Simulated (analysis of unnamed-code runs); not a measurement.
# Formation energy of H_i in Al₂ZnS₄

An H interstitial, placed at a bond centre next to S (H_i) in Al₂ZnS₄ (Fd3̄m), in a supercell of 56 atoms. The total energies were computed with PBEsol in GPAW. Formation energies are given with chemical potentials of the pure elements. Each straight piece belongs to one charge state, whose charge is the slope; dots mark the transition levels.

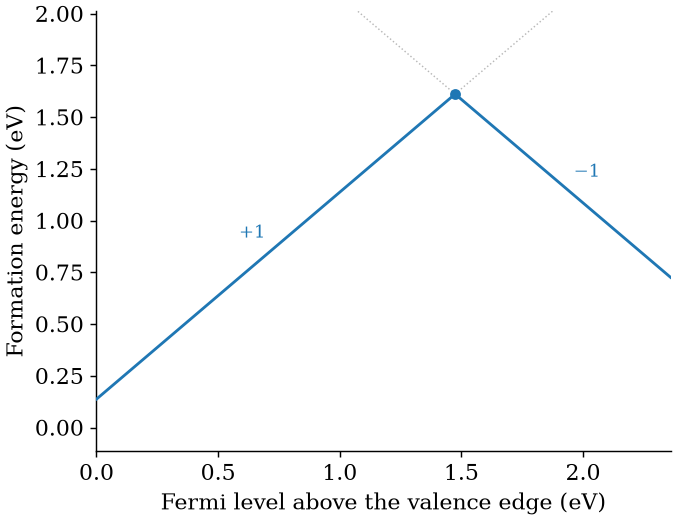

From the valence edge to the conduction edge the lowest charge state goes +1 → −1. The transition level is ε(+1/−1) = 1.47 eV above the valence edge. 0 is never the lowest state: the defect goes from +1 straight to −1, which is called negative-U behaviour.

Charge states from +1 to −1 were run. Only this site was run; in some charge states another one may be lower. Charged states carry corrections for the periodic images and the potential's zero, of up to 0.17 eV. The gap of 2.36 eV is that of PBEsol, which is as a rule too small; with a hybrid functional levels can move by several tenths of an eV too. H is taken from the pure element. If one of its compounds is more stable under these conditions, the defect costs more, by the same amount in every charge state. The host's structure is taken as given; whether Al₂ZnS₄ has it at room conditions isn't tested.

Wall times in the study that this comes from, which may hold more runs than are used here, on shared hosts:

| program | run | level | formula | atoms | charge | k-mesh | cutoff | hardware | runs | wall time |
| --- | --- | --- | --- | --- | --- | --- | --- | --- | --- | --- |
| unnamed code | SCF | PBEsol | Al2ZnS4 | 56 | 0 | 1×1×1 | 420 eV | 8 threads of Arm Neoverse N1 | 1 | 5.5 s |
| unnamed code | relaxation of atoms | PBEsol | Al2ZnS4 | 56 | 0 | 1×1×1 | 420 eV | 8 threads of Arm Neoverse N1 | 1 | 47 s |
| unnamed code | relaxation of atoms | PBEsol | Al2ZnS4 | 14 | 0 | 5×5×5 | 420 eV | 4 threads of Arm Neoverse N1 | 1 | 7.9 s |
| unnamed code | cell relaxation | PBEsol | Zn | 2 | 0 | 14×14×7 | 420 eV | 4 threads of Arm Neoverse N1 | 1 | 16 s |
| unnamed code | SCF | PBEsol | Al2ZnS4 | 14 | 0 | 6×6×6 | 420 eV | 4 threads of Arm Neoverse N1 | 1 | 8.1 s |
| unnamed code | SCF | PBEsol | Al2ZnS4 | 56 | 0 | 1×1×1 | 420 eV | 4 threads of Arm Neoverse N1 | 1 | 16 s |
| unnamed code | cell relaxation | PBEsol | S | 24 | 0 | 5×3×2 | 420 eV | 4 threads of Arm Neoverse N1 | 1 | 3.7 min |
| unnamed code | relaxation of atoms | PBEsol | Al16Zn8HS32 | 57 | -1 to +1 | 1×1×1 | 420 eV | 4 threads of Arm Neoverse N1 | 2 | 3.2 to 5.4 min each |
| unnamed code | relaxation of atoms | PBEsol, spin-polarised | Al16Zn8HS32 | 57 | 0 | 1×1×1 | 420 eV | 4 threads of Arm Neoverse N1 | 1 | 15 min |
